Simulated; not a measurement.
**Single-point calculation, with input and output: K$_{3}$Hg**

System: K$_{3}$Hg (Fm-3m, 4 atoms in the cell).
Method: DFT r2SCAN, scalar-relativistic, plane waves, PAW, no spin polarisation.

The structure derives from a Materials Project entry. Figures and captions count atoms from 1; the log counts them from 0 in places.

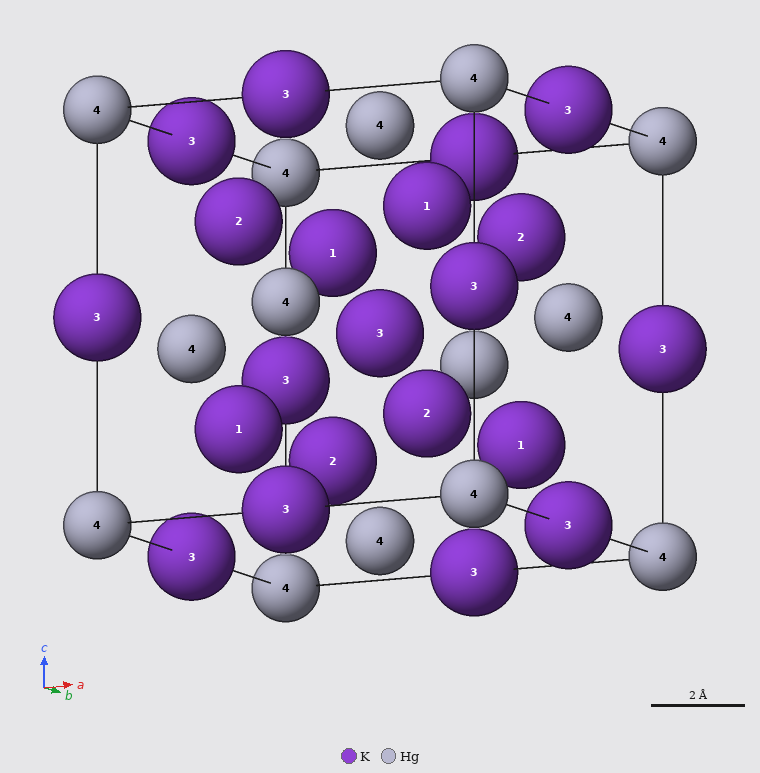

*The input geometry (spheres-only view of the cell 4 times as large as that of the calculation, set on its symmetry axes, seen at an oblique angle; atoms are numbered from 1 in the order of the input).*

Key numbers

```csv
quantity,value
outcome,converged
space group (tolerance 0.01 Å),Fm-3m (225)
electrons treated,47
free energy,−18455.3525 eV
Fermi energy,4.496 eV
gap on the k-point mesh,none (metallic)
pressure,0.00 GPa
largest force (length of the vector),under 0.001 eV/Å
hardware,"1 thread of Intel Xeon (Sapphire Rapids), 16 GiB of memory available, shared host"
wall time,22 s
peak memory,0.96 GiB
```

Spin–orbit coupling is left out, which matters for Hg.

The input
```yaml
crystal:
  lattice:
    - [0.0, 4.57718866, 4.57718866]
    - [4.57718866, 0.0, 4.57718866]
    - [4.57718866, 4.57718866, 0.0]
  atoms:
    - { symbol: K, position: [0.25, 0.25, 0.25] }
    - { symbol: K, position: [0.75, 0.75, 0.75] }
    - { symbol: K, position: [0.5, 0.5, 0.5] }
    - { symbol: Hg, position: [0.0, 0.0, 0.0] }
basis:
  ecutwfc: 500
  fft_grid_basis: typed
kpoints:
  mp_grid: { grid: [6, 6, 6] }
hamiltonian:
  xc: r2scan
scf:
  occupations: { method: gaussian, width: 0.05 }
output:
  forces: true
  stress: true
  eigenvalues: true
  bader: true
  write_density: true
  volumetric_format: npy
```

Command:
```bash
dft run input.yaml --threads 1 --pin off --max-ram 2560MiB --backend cpu --events-out ev --progress --plain --runs-dir out
```

The program's output
```
Engine: dft, x86_64-unknown-linux-gnu
Pseudopotentials: kind: paw
Pseudopotential: K, paw, valence charge 9, recommended cutoff 500 eV (meta_gga), K.paw
Pseudopotential: Hg, paw, valence charge 20, recommended cutoff 500 eV (meta_gga), Hg.paw
Functional definition: r2SCAN
  parameter k0 = 0.174
  parameter k1 = 0.065
  parameter a1 = 4.9479
  exchange = r2scan_x(k0 = k0, k1 = k1, a1 = a1)
  correlation = r2scan_c
Crystal: 4 atoms, lattice volume = 191.790 Å³
Basis set: ecut = 500 eV, 4909 PW (Γ), exchange–correlation on 192×192×192 points (64 copies of the dense FFT grid, shifted against one another)
Bands: 29, of which v1, the nominal top of the filled ones, is band 24 counted from 1 (23 counted from 0)
Symmetry: 48 space group operations
Space group: Fm-3m (ITA 225), of the structure as read, at distance tolerance 5.8e-5 Å
k-points: 16 of 216
Non-local potential: K, projectors of the file, l = 0: 3, l = 1: 2, l = 2: 2
Non-local potential: Hg, projectors of the file, l = 0: 3, l = 1: 2, l = 2: 2, l = 3: 1
PAW form: soft (Blöchl's): semilocal exchange-correlation on the pseudo side does not see the compensation charge
PAW frozen core: K, regenerated for the run's functional (the file was generated under x = pbe(κ = 0.804, μ = 0.2195149727645171), c = pbe(β = 0.06672455060314922))
PAW frozen core: Hg, regenerated for the run's functional (the file was generated under x = pbe(κ = 0.804, μ = 0.2195149727645171), c = pbe(β = 0.06672455060314922))
PAW one-centre angular grid: K, 302 points (default); XC on 160 Gauss nodes
PAW one-centre angular grid: Hg, 590 points (default); XC on 160 Gauss nodes
Initial density: superposition of atomic densities (neutral atoms: chi_scale 0, normalization atom), corrected by the library's trained network
Initial wavefunctions: pseudopotential atomic-orbital guess
Functional: x = r2scan, c = r2scan; τ floored in thin density (d = 2e-4 eV/Å³)
SCF iter   1: F=—  HF=-18455.352307 eV  |F-HF|=—  |Δ(HF+E_count)|=         —  Δρ=3.67e-3  dr2=4.80e-2  dr2_τ=2.23e-3  ethr=1.77e-3  ⟨swp⟩=6.8  Hψ=2022  notcnv=0
preconditioner: auto → Resta (q_TF=auto, 2.158 Å⁻¹)  ε∞=2.8  [insulator: Δε(μ)=0.092 eV  Ē_g=7.728 eV  σ=0.050 eV  W_gap=0.80  n_scr=26 (ndim 8)  ℏωp=10.4 eV  f_vac=0.000  D(μ)=2.35/eV (n_scr^D=14)  ε∞_Penn≈2.8]
SCF iter   2: F=—  HF=-18455.354142 eV  |F-HF|=—  |Δ(HF+E_count)|=   1.83e-3  Δρ=1.78e-3  dr2=1.11e-2  dr2_τ=7.43e-4  ethr=1.02e-4  ⟨swp⟩=2.2  Hψ=785  notcnv=0  defer=19
SCF iter   3: F=—  HF=-18455.352336 eV  |F-HF|=—  |Δ(HF+E_count)|=   1.81e-3  Δρ=4.53e-4  dr2=1.01e-3  dr2_τ=5.79e-5  ethr=2.36e-5  ⟨swp⟩=2.1  Hψ=568  notcnv=0  defer=19
SCF iter   4: F=—  HF=-18455.352580 eV  |F-HF|=—  |Δ(HF+E_count)|=   2.44e-4  Δρ=1.54e-4  dr2=9.40e-5  dr2_τ=5.29e-6  ethr=2.15e-6  ⟨swp⟩=2.2  Hψ=563  notcnv=0  defer=19
SCF iter   5: F=—  HF=-18455.352522 eV  |F-HF|=—  |Δ(HF+E_count)|=   5.81e-5  Δρ=4.98e-5  dr2=8.02e-6  dr2_τ=7.91e-7  ethr=2.00e-7  ⟨swp⟩=2.1  Hψ=691  notcnv=0  defer=19
SCF iter   6: F=—  HF=-18455.352526 eV  |F-HF|=—  |Δ(HF+E_count)|=   3.94e-6  Δρ=7.28e-6  dr2=1.26e-7  dr2_τ=7.57e-9  ethr=1.71e-8  ⟨swp⟩=2.3  Hψ=724  notcnv=0  defer=19
SCF iter   7: F=-18455.352526 eV  HF=-18455.352526 eV  |F-HF|=1.46e-11  |Δ(HF+E_count)|=   1.83e-7  Δρ=2.24e-6  dr2=1.50e-8  dr2_τ=1.46e-9  ethr=2.13e-10  ⟨swp⟩=9.9  Hψ=2193  notcnv=0
SCF 1 converged in 7 iterations: F = -18455.352526 eV  dr2 = 1.50e-8
  greatest PAW one-centre occupation: 1.001 electrons in one spin orbital (limit 2), on the Hg atom at site 3 (counted from 0), in its partial waves of l = 0
```

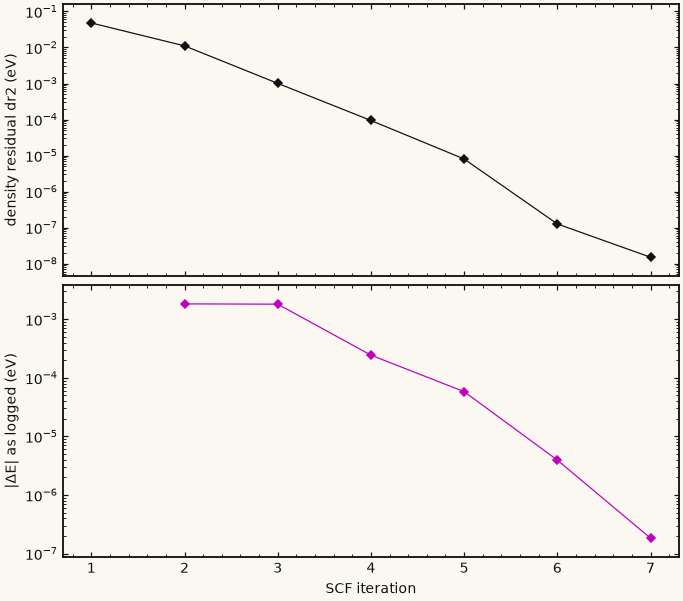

*Convergence of the self-consistent field: density residual dr2 and size of the energy change against the SCF iteration.*

The residual falls at every step.

```
SCF converged after 7 iterations
Free energy (F): -18455.352526 eV
Harris-Foulkes:  -18455.352526 eV  (|F-HF|=1.46e-11)
Internal energy: -18455.349644 eV  (E = F + TS)
E sigma→0 (E₀):  -18455.351085 eV
Entropy (-TS):   -0.002882 eV (-0.720 meV/atom)
Fermi energy:    4.495701 eV
--- Per-component energies (eV) ---
  E_band       = -995.139710
  E_kinetic    = 1361.816393
  E_local      = -5983.658309  (includes V_loc(G=0)·N_el)
  E_nonlocal   = 112.202831
  E_hartree    = 2420.975823
  E_xc         = -605.879022
  E_vxc        = -844.300605  (∫ρ·V_xc dr)
  E_paw        = -12335.593746  (= ΣΔE_a)
  E_vpaw       = -537.573784  (= ΣTr[D̂ρ^β])
  E_aug_tail   = 0.000370  (compensation charges beyond the density's cutoff)
  E_vtau       = 54.412911  (kinetic-family band-sum trace: ∫τ·v_τ [+ j·A + Jᵃ·Aᵃ] dr)
  E_ewald      = -3424.476501
  E_core_change = -0.737483  (= ΣΔE_core)
  E_smearing   = -0.002882  (= −TS)
  E_closure    = 0.000000  (closes the sum)
  Σ components = -18455.352526   (vs F -18455.352526, Δ=0.00e0)
--- Forces (eV/Å), atoms counted from 1 ---
  atom   1  K      0.00000000    -0.00000000     0.00000000
  atom   2  K      0.00000000     0.00000000     0.00000000
  atom   3  K      0.00000000    -0.00000000     0.00000000
  atom   4  Hg    -0.00000000    -0.00000000    -0.00000000
  max |Σ_I F_I| component: 1.39e-17 eV/Å
--- Stress (GPa, compression-positive) ---
       -0.001027      -0.000000       0.000000
        0.000000      -0.001027      -0.000000
        0.000000       0.000000      -0.001027
  P = ⅓ Tr σ = -0.0010 GPa (-0.010 kbar)
--- Band table (eV; the first three rows and the last of 16) ---
  k-point 0: bands = ["-113.0733", "-60.8853", "-60.8853", "-60.8853", "-29.3563", "-28.9148", "-28.9096", "-12.0856", "-12.0856", "-12.0856", "-11.6570", "-11.6570", "-11.6570", "-11.6079", "-11.6079", "-11.6079", "-2.8148", "-2.8148", "-2.8148", "-2.8057", "-2.8057", "-0.5942", "4.9198", "5.3236", "5.3236", "5.3236", "6.7833", "6.7833", "7.1359"]
  k-point 1: bands = ["-113.0733", "-60.8853", "-60.8853", "-60.8853", "-29.3562", "-28.9145", "-28.9100", "-12.0869", "-12.0869", "-12.0862", "-11.6534", "-11.6534", "-11.6506", "-11.6152", "-11.6105", "-11.6105", "-2.8159", "-2.8143", "-2.8143", "-2.8049", "-2.8049", "-0.5029", "4.1137", "5.2628", "5.2628", "6.0253", "6.8125", "6.8125", "7.2181"]
  k-point 2: bands = ["-113.0733", "-60.8853", "-60.8853", "-60.8853", "-29.3560", "-28.9137", "-28.9110", "-12.0894", "-12.0894", "-12.0870", "-11.6443", "-11.6443", "-11.6390", "-11.6289", "-11.6173", "-11.6173", "-2.8182", "-2.8135", "-2.8135", "-2.8032", "-2.8032", "-0.2987", "3.3865", "5.1546", "5.1546", "6.1064", "6.8510", "6.8510", "7.4681"]
  k-point 15: bands = ["-113.0733", "-60.8853", "-60.8853", "-60.8853", "-29.3557", "-28.9130", "-28.9120", "-12.0972", "-12.0922", "-12.0831", "-11.6670", "-11.6448", "-11.6348", "-11.6202", "-11.6114", "-11.6090", "-2.8210", "-2.8139", "-2.8103", "-2.8070", "-2.8005", "-0.0859", "3.6618", "4.2787", "4.3267", "5.9295", "6.6380", "7.4911", "7.5588"]
--- Bader charges: 4 sites ---
  site symbol  charge [e]  shift [e]
     0      K      0.5641     0.0000
     1      K      0.5641     0.0000
     2      K      0.4717     0.0000
     3     Hg     -1.5999     0.0000
  estimated error of the sums over rays = 3.0e-4 e
```
